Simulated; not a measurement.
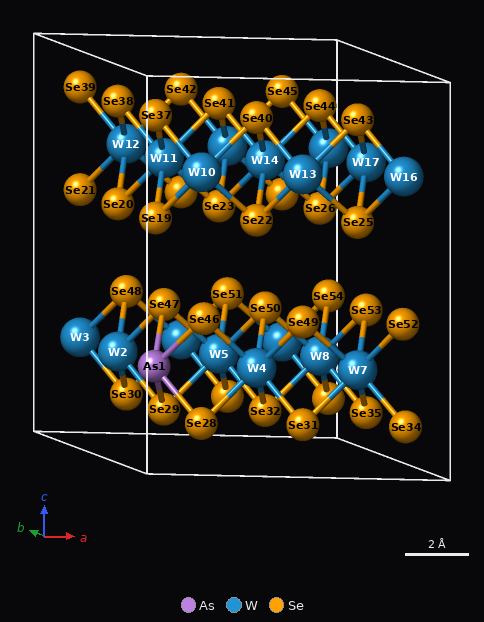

The input geometry (ball-and-stick view of the cell of the calculation, seen slightly off an axis; atoms are numbered from 1 in the order of the input). Near neighbours in the crystal (not all of them lie inside the picture): As has 6 Se at 2.45 to 2.63 Å; W has 6 Se at 2.49 to 2.59 Å; Se has 3 W at 2.53 Å; Se has 1 As at 2.45 to 2.63 Å and 2 W at 2.49 to 2.59 Å.

## Geometry relaxation of W$_{17}$AsSe$_{36}$ (part 1 of 4)

- system: W$_{17}$AsSe$_{36}$ (defect cell, 54 atoms in the cell)
- method: DFT PBE, scalar-relativistic, plane waves, PAW, spin-polarised

The structure derives from an entry of the Crystallography Open Database. Figures and captions count atoms from 1; the log counts them from 0 in places.

## What the program printed
```
settings of this run that can trade accuracy for cost: output.eigenvalues: false. Do not mix this run's numbers with those of runs without the same settings; the input reference describes each key
Engine: dft, x86_64-unknown-linux-gnu
Pseudopotentials: kind: paw
Pseudopotential: As, paw, valence charge 15, recommended cutoff 420 eV (normal), As.paw
Pseudopotential: W, paw, valence charge 14, recommended cutoff 420 eV (normal), W.paw
Pseudopotential: Se, paw, valence charge 16, recommended cutoff 420 eV (normal), Se.paw
Functional definition: PBE
  parameter kappa = 0.804
  parameter beta = 0.06672455060314922
  exchange = pbe_x(kappa = kappa, mu = beta*pi^2/3)
  correlation = pbe_c(beta = beta)
Crystal: 54 atoms, lattice volume = 1094.221 Å³
Basis set: ecut = 420 eV, 21415 PW (Γ), exchange–correlation on 144×144×180 points (8 copies of the dense FFT grid, shifted against one another)
Bands: 500, of which v1, the nominal top of the filled ones, is band 415 counted from 1 (414 counted from 0)
Symmetry: 1 space group operations
Space group: P1 (ITA 1), of the structure as read, at distance tolerance 1.0e-4 Å
Magnetic group: BNS 1.1 (UNI 1), of the structure as read, at distance tolerance 1.0e-4 Å
k-points: 5 of 9 (time reversal used)
Non-local potential: As, projectors of the file, l = 0: 2, l = 1: 2, l = 2: 3, l = 3: 1
Non-local potential: W, projectors of the file, l = 0: 3, l = 1: 2, l = 2: 2, l = 3: 1
Non-local potential: Se, projectors of the file, l = 0: 2, l = 1: 2, l = 2: 3, l = 3: 1
PAW form: soft (Blöchl's): semilocal exchange-correlation on the pseudo side does not see the compensation charge
PAW one-centre angular grid: As, 590 points (default); XC on 64 Gauss nodes
PAW one-centre angular grid: W, 590 points (default); XC on 64 Gauss nodes
PAW one-centre angular grid: Se, 590 points (default); XC on 64 Gauss nodes
Starting moments: Σ|m| = 3.5 μB on 7 of 54 sites
Initial wavefunctions: pseudopotential atomic-orbital guess
Functional: x = pbe(κ = 0.804, μ = 0.2195149727645171), c = pbe(β = 0.06672455060314922)
iter 1 solved again at ethr=2.39e-3 eV; its pass at ethr=3.10e-3 eV (dr2=1.98e1 eV) is discarded
SCF iter   1: F=—  HF=-378310.803193 eV  |F-HF|=—  |Δ(HF+E_count)|=         —  Δρ=1.70e-2 (↑1.70e-2 ↓1.65e-2)  dr2=1.99e1  dr2_m=1.52e-1  M=0.555 μB ∫|m|=1.102 μB  β_m=0.30  ethr=2.39e-3  ⟨swp⟩=1.2  Hψ=26491  notcnv=0
Mixer restart at iter 1: flushing history
preconditioner: auto → Kerker (q_TF=auto, 2.605 Å⁻¹)  [metal: Δε(μ)=0.036 eV  Ē_g=8.985 eV  σ=0.050 eV  W_gap=0.37  n_scr=316 (ndim 8)  ℏωp=20.2 eV  f_vac=0.021  D(μ)=9.31/eV (n_scr^D=34)]
spin=Collinear: Kerker preconditioning applied to the charge; magnetization (m = ρ↑ − ρ↓) channel mixes plain (no charge-response kernel on spin).
SCF iter   2: F=—  HF=-378310.105323 eV  |F-HF|=—  |Δ(HF+E_count)|=   6.98e-1  Δρ=1.31e-2 (↑1.31e-2 ↓1.29e-2)  dr2=1.40e1  dr2_m=8.73e-2  M=0.538 μB ∫|m|=0.911 μB  β_m=0.65  ethr=2.39e-3  ⟨swp⟩=2.0  Hψ=5507  notcnv=0
SCF iter   3: F=—  HF=-378308.975022 eV  |F-HF|=—  |Δ(HF+E_count)|=    1.13e0  Δρ=3.08e-3 (↑2.92e-3 ↓3.08e-3)  dr2=1.45e0  dr2_m=1.13e-3  M=0.280 μB ∫|m|=0.340 μB  β_m=0.68  ethr=1.68e-3  ⟨swp⟩=2.5  Hψ=7673  notcnv=0  defer=3
SCF iter   4: F=—  HF=-378308.789907 eV  |F-HF|=—  |Δ(HF+E_count)|=   1.85e-1  Δρ=1.81e-3 (↑1.81e-3 ↓1.75e-3)  dr2=4.85e-1  dr2_m=6.05e-4  M=0.203 μB ∫|m|=0.251 μB  β_m=0.82  ethr=1.75e-4  ⟨swp⟩=2.2  Hψ=7333  notcnv=0  defer=549
SCF iter   5: F=—  HF=-378308.748057 eV  |F-HF|=—  |Δ(HF+E_count)|=   4.19e-2  Δρ=8.25e-4 (↑8.01e-4 ↓8.25e-4)  dr2=1.09e-1  dr2_m=5.62e-5  M=0.150 μB ∫|m|=0.182 μB  β_m=0.81  ethr=5.85e-5  ⟨swp⟩=2.0  Hψ=8432  notcnv=0  defer=616
SCF iter   6: F=—  HF=-378308.754391 eV  |F-HF|=—  |Δ(HF+E_count)|=         —  Δρ=4.90e-4 (↑4.28e-4 ↓4.90e-4)  dr2=1.90e-2  dr2_m=5.28e-5  M=0.117 μB ∫|m|=0.142 μB  β_m=0.81  ethr=1.32e-5  ⟨swp⟩=2.0  Hψ=6885  notcnv=0  defer=625
SCF iter   7: F=—  HF=-378308.760821 eV  |F-HF|=—  |Δ(HF+E_count)|=   6.43e-3  Δρ=2.85e-4 (↑2.40e-4 ↓2.85e-4)  dr2=7.03e-3  dr2_m=2.46e-5  M=0.102 μB ∫|m|=0.121 μB  β_m=0.90  ethr=2.29e-6  ⟨swp⟩=2.0  Hψ=6228  notcnv=0  defer=647
SCF iter   8: F=—  HF=-378308.762856 eV  |F-HF|=—  |Δ(HF+E_count)|=   2.04e-3  Δρ=2.17e-4 (↑2.17e-4 ↓2.02e-4)  dr2=6.08e-3  dr2_m=8.32e-6  M=0.082 μB ∫|m|=0.096 μB  β_m=0.78  ethr=8.48e-7  ⟨swp⟩=2.0  Hψ=6502  notcnv=0  defer=661
SCF iter   9: F=—  HF=-378308.762576 eV  |F-HF|=—  |Δ(HF+E_count)|=   2.81e-4  Δρ=7.13e-5 (↑7.13e-5 ↓7.10e-5)  dr2=3.93e-4  dr2_m=5.43e-6  M=0.070 μB ∫|m|=0.080 μB  β_m=0.89  ethr=7.33e-7  ⟨swp⟩=2.0  Hψ=6097  notcnv=0  defer=668
SCF iter  10: F=—  HF=-378308.762925 eV  |F-HF|=—  |Δ(HF+E_count)|=   3.49e-4  Δρ=4.17e-5 (↑4.17e-5 ↓4.03e-5)  dr2=1.84e-4  dr2_m=3.77e-6  M=0.059 μB ∫|m|=0.068 μB  β_m=0.87  ethr=4.74e-8  ⟨swp⟩=2.0  Hψ=6242  notcnv=0  defer=668
SCF iter  11: F=—  HF=-378308.762953 eV  |F-HF|=—  |Δ(HF+E_count)|=   2.79e-5  Δρ=2.55e-5 (↑2.55e-5 ↓2.36e-5)  dr2=9.07e-5  dr2_m=2.87e-6  M=0.052 μB ∫|m|=0.060 μB  β_m=0.93  ethr=2.22e-8  ⟨swp⟩=2.0  Hψ=5712  notcnv=0  defer=668
SCF iter  12: F=—  HF=-378308.762958 eV  |F-HF|=—  |Δ(HF+E_count)|=   5.09e-6  Δρ=1.86e-5 (↑1.38e-5 ↓1.86e-5)  dr2=4.74e-5  dr2_m=1.60e-6  M=0.039 μB ∫|m|=0.045 μB  β_m=0.96  ethr=7.54e-9  ⟨swp⟩=3.2  Hψ=13072  notcnv=0
SCF iter  13: F=—  HF=-378308.762960 eV  |F-HF|=—  |Δ(HF+E_count)|=   2.83e-6  Δρ=1.47e-5 (↑1.23e-5 ↓1.47e-5)  dr2=2.72e-5  dr2_m=8.47e-7  M=0.029 μB ∫|m|=0.033 μB  β_m=0.93  ethr=5.71e-9  ⟨swp⟩=3.0  Hψ=13091  notcnv=0
SCF iter  14: F=-378308.762953 eV  HF=-378308.762962 eV  |F-HF|=8.04e-6  |Δ(HF+E_count)|=   1.02e-6  Δρ=1.03e-5 (↑1.03e-5 ↓8.11e-6)  dr2=1.03e-5  dr2_m=4.07e-7  M=0.020 μB ∫|m|=0.023 μB  ethr=3.28e-9  ⟨swp⟩=3.0  Hψ=13100  notcnv=0
WARN: the starting moments were not kept: the SCF closed with an absolute magnetisation of 2.2e-2 μB, where they sum to 3.5 μB in size (7 sites). That is at most 0.1 of that sum. Measured as dr2_m measures the in/out step, that magnetisation stands 1.5e-5 eV from none, at or under the dr2_threshold of 6.3e-5 eV: it is no larger than a step whose dr2_m would equal this threshold. The system may hold no moment; this SCF shows only that its start led to no more than that. To try another start: raise the starting moments (crystal.atoms[].spin, magnetization.per_species, magnetization.initial_magnetization, or on a non-collinear deck that types none of these the spinor_matrix: blocks that start its atoms; where the total moment is fixed, keep their sum and leave initial_magnetization as it is; typed ones take the place of any that the run laid by itself, positive ones on a crystal's lanthanoids without a Hubbard term where scf.initial_density.shell_occupations: [] is typed) or, if the notice of its spin-set hold's release reads "site moments contracting" or "site moments show no strong build", lengthen the hold (scf.mixing.spin_hold: { on: { confirm: 4 } }). Each may lead to a state that holds a moment. A second SCF, from the converged charge density, with the starting moments and any scf.initial_density.shell_occupations laid on it anew, would have followed, and was not run: the deck does not ask for one (magnetization.retry_lost_moments is false, the default). To let it run, set magnetization.retry_lost_moments: true and run the deck again, where that key's refused combinations let it; where memory then withholds it, that run's warning says so.
SCF 1 converged in 14 iterations: F = -378308.762953 eV  dr2 = 1.03e-5
  greatest PAW one-centre occupation: 1.000 electrons in one spin orbital (limit 2), on the Se atom at site 51 (counted from 0), in its partial waves of l = 2
relax step   1: F+E_penalty+E_count = -378308.76295346 eV  Δ(F+E_penalty+E_count) = +0.000e0 eV  max|allowed force component| = 1.089e0 eV/Å  Δτ_max = 0.0000 Å  (14 SCF iters, dr2 threshold 6.25e-5 eV, accepted)
Initial density: handed on by an earlier stage of this run
Starting moments: Σ|m| = 3.5 μB on 7 of 54 sites; this step starts from the density that it was given
Initial wavefunctions: those handed on with the density
iter 1 solved again at ethr=4.67e-5 eV; its pass at ethr=3.10e-3 eV (dr2=3.87e-1 eV) is discarded
SCF iter   1: F=—  HF=-378309.132504 eV  |F-HF|=—  |Δ(HF+E_count)|=         —  Δρ=6.57e-3 (↑6.57e-3 ↓6.18e-3)  dr2=3.91e-1  dr2_m=3.17e-1  M=-0.005 μB ∫|m|=0.119 μB  β_m=0.30  ethr=4.67e-5  ⟨swp⟩=1.0  Hψ=15447  notcnv=0  defer=790
preconditioner: auto → Kerker (q_TF=auto, 2.605 Å⁻¹)  [metal: Δε(μ)=0.043 eV  Ē_g=8.850 eV  σ=0.050 eV  W_gap=0.44  n_scr=316 (ndim 8)  ℏωp=20.2 eV  f_vac=0.043  D(μ)=18.11/eV (n_scr^D=96)]
spin=Collinear: Kerker preconditioning applied to the charge; magnetization (m = ρ↑ − ρ↓) channel mixes plain (no charge-response kernel on spin).
SCF iter   2: F=—  HF=-378309.191354 eV  |F-HF|=—  |Δ(HF+E_count)|=   5.88e-2  Δρ=4.72e-3 (↑4.72e-3 ↓4.46e-3)  dr2=2.38e-1  dr2_m=1.60e-1  M=-0.002 μB ∫|m|=0.091 μB  β_m=0.65  ethr=4.67e-5  ⟨swp⟩=1.2  Hψ=5002  notcnv=0  defer=790
SCF iter   3: F=—  HF=-378309.244786 eV  |F-HF|=—  |Δ(HF+E_count)|=   5.34e-2  Δρ=4.40e-4 (↑4.40e-4 ↓4.38e-4)  dr2=3.53e-2  dr2_m=8.78e-5  M=0.005 μB ∫|m|=0.013 μB  β_m=0.69  ethr=2.88e-5  ⟨swp⟩=2.0  Hψ=6983  notcnv=0  defer=792
SCF iter   4: F=—  HF=-378309.241859 eV  |F-HF|=—  |Δ(HF+E_count)|=   2.93e-3  Δρ=2.55e-4 (↑2.55e-4 ↓2.46e-4)  dr2=1.46e-2  dr2_m=1.43e-4  M=0.006 μB ∫|m|=0.007 μB  β_m=0.85  ethr=4.26e-6  ⟨swp⟩=2.0  Hψ=5320  notcnv=0  defer=793
SCF iter   5: F=—  HF=-378309.240745 eV  |F-HF|=—  |Δ(HF+E_count)|=   1.11e-3  Δρ=1.14e-4 (↑1.11e-4 ↓1.14e-4)  dr2=6.30e-3  dr2_m=4.97e-6  M=0.006 μB ∫|m|=0.006 μB  β_m=0.83  ethr=1.76e-6  ⟨swp⟩=2.0  Hψ=5638  notcnv=0  defer=794
SCF iter   6: F=—  HF=-378309.240388 eV  |F-HF|=—  |Δ(HF+E_count)|=   3.57e-4  Δρ=6.30e-5 (↑6.27e-5 ↓6.30e-5)  dr2=3.07e-3  dr2_m=5.84e-7  M=0.006 μB ∫|m|=0.007 μB  β_m=0.91  ethr=7.59e-7  ⟨swp⟩=1.0  Hψ=5000  notcnv=0  defer=794
SCF iter   7: F=—  HF=-378309.240129 eV  |F-HF|=—  |Δ(HF+E_count)|=   2.59e-4  Δρ=5.93e-5 (↑5.89e-5 ↓5.93e-5)  dr2=1.77e-3  dr2_m=6.01e-8  M=0.007 μB ∫|m|=0.008 μB  β_m=0.85  ethr=3.70e-7  ⟨swp⟩=1.2  Hψ=5002  notcnv=0  defer=795
SCF iter   8: F=—  HF=-378309.239865 eV  |F-HF|=—  |Δ(HF+E_count)|=   2.64e-4  Δρ=3.71e-5 (↑3.62e-5 ↓3.71e-5)  dr2=6.33e-4  dr2_m=1.70e-7  M=0.009 μB ∫|m|=0.009 μB  β_m=0.86  ethr=2.14e-7  ⟨swp⟩=2.0  Hψ=5143  notcnv=0  defer=795
SCF iter   9: F=—  HF=-378309.239787 eV  |F-HF|=—  |Δ(HF+E_count)|=   7.75e-5  Δρ=2.97e-5 (↑2.93e-5 ↓2.97e-5)  dr2=1.65e-4  dr2_m=5.27e-8  M=0.010 μB ∫|m|=0.011 μB  β_m=0.93  ethr=7.63e-8  ⟨swp⟩=2.0  Hψ=5548  notcnv=0  defer=795
SCF iter  10: F=-378309.239725 eV  HF=-378309.239770 eV  |F-HF|=4.49e-5  |Δ(HF+E_count)|=   1.67e-5  Δρ=1.85e-5 (↑1.83e-5 ↓1.85e-5)  dr2=5.33e-5  dr2_m=3.28e-8  M=0.012 μB ∫|m|=0.013 μB  ethr=8.94e-9  ⟨swp⟩=2.0  Hψ=13972  notcnv=0
the starting moments were not kept: the SCF closed with an absolute magnetisation of 1.2e-2 μB, where they sum to 3.5 μB in size (7 sites). That is at most 0.1 of that sum. Measured as dr2_m measures the in/out step, that magnetisation stands 4.4e-6 eV from none, at or under the dr2_threshold of 7.4e-5 eV: it is no larger than a step whose dr2_m would equal this threshold.
SCF 2 converged in 10 iterations: F = -378309.239725 eV  dr2 = 5.33e-5
  greatest PAW one-centre occupation: 1.000 electrons in one spin orbital (limit 2), on the Se atom at site 50 (counted from 0), in its partial waves of l = 2
relax step   2: F+E_penalty+E_count = -378309.23972544 eV  Δ(F+E_penalty+E_count) = -4.768e-1 eV  max|allowed force component| = 3.900e-1 eV/Å  Δτ_max = 0.1948 Å  (10 SCF iters, dr2 threshold 7.41e-5 eV, accepted)
```

Time and hardware: the run behind this (54 atoms in its input) needed 14 min of wall time on 8 threads of Intel Xeon Platinum 8259CL (Skylake/Cascade Lake), with a peak memory of 10 GiB. Launch command: `dft run input.yaml --threads 8 --pin off --max-ram 16384MiB --backend cpu --events-out ev --progress --plain --runs-dir out`. The host was shared, and the program was a development build.
